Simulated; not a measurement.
# SiH$_{2}$F: single-point calculation

System: SiH$_{2}$F, multiplicity 2.
Method: UKS wB97X-V/def2-TZVPP.

The geometry comes from this level: PBE0-D4/def2-TZVP.

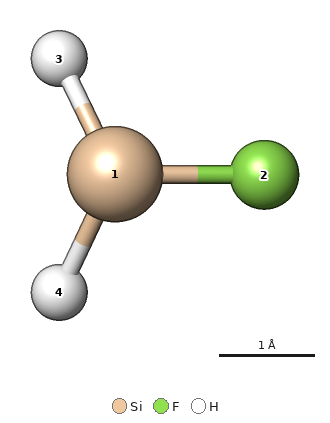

The input geometry (ball-and-stick view, seen on its broad side; atoms are numbered from 1 in the order of the input).

**Input file**
```yaml
crystal:
  periodic: [false, false, false]
  atoms:
    - {symbol: Si, position_ang: [-0.805055, 1.266411, 0.034384]}
    - {symbol: F, position_ang: [-0.587586, 0.722610, -1.458484]}
    - {symbol: H, position_ang: [-1.446288, 2.607879, -0.057130]}
    - {symbol: H, position_ang: [-1.675806, 0.293989, 0.752261]}
basis:
  gaussian: {orbitals: def2-TZVPP}
magnetization: {spin_polarized: true, initial_magnetization: 1}
hamiltonian: {xc: {name: wB97X-V}}
```

Machine: 4 threads of Intel Xeon, 31 GiB of memory available, shared host.

Launched with:
```bash
dft run in.yaml --threads 4 --pin off --events-out ev --progress --plain --max-ram 9574MiB
```

**What the program printed**
```
Functional definition: wB97X-V
  name "wB97X-V"
  cite "Mardirossian & Head-Gordon, Phys. Chem. Chem. Phys. 16, 9904 (2014) doi:10.1039/C3CP54374A"
  cite "Becke, J. Chem. Phys. 107, 8554 (1997) doi:10.1063/1.475007"
  cite "Vydrov & Van Voorhis, J. Chem. Phys. 133, 244103 (2010) doi:10.1063/1.3521275"
  parameter omega = 0.3/bohr
  parameter cx = 0.167
  parameter cx1 = 0.603
  parameter cx2 = 1.194
  parameter css0 = 0.556
  parameter css1 = -0.257
  parameter cos0 = 1.219
  parameter cos1 = -1.850
  parameter b = 6.0
  parameter c = 0.01
  exchange = spin_sum(e_x_unif_sr(omega)*poly(b97_u_x, 1 - cx, cx1, cx2)) + cx*exact_x_sr(omega) + exact_x_lr(omega)
  correlation = spin_sum(e_c_pw_same_spin*poly(b97_u_same, css0, css1))
      + integral(e_c_pw_opposite_spin*poly(b97_u_opposite, cos0, cos1)) + vv10(b, c)
565 factors; their error is unknown
121 factors; integrals over basis functions are off by at most 1.2e-5 eV
mean field evaluation 1: about -10624.6567 eV, gradient 2.1e1 eV
mean field evaluation 2: about -10624.4017 eV, gradient 2.6e1 eV
mean field evaluation 4: about -10626.1450 eV, gradient 3.6e-1 eV
mean field evaluation 8: about -10626.1627 eV, gradient 9.2e-2 eV
mean field evaluation 16: about -10626.1627 eV, gradient 5.3e-5 eV
mean field -10626.16270968 eV, -390.5042769091 hartree, gradient 1.5e-5 eV, S^2 0.751432; 0 other end points of the search recorded, 0 dependent functions left out
reference -10626.16270937 eV, -390.5042768976 hartree; 13, 12 occupied and 88, 89 virtual orbitals, 565 factors
Total energy: -10626.16270937 eV, -390.5042768976 hartree
```

**Summary**

| quantity | value |
| --- | --- |
| outcome | converged |
| total energy | −10626.1627 eV |
| ⟨S²⟩ | 0.751 |
| SCF solution under orbital rotations | stable |
| wall time | 0.95 s (CPU time 3.2 s) |
| peak memory | 0.39 GiB |
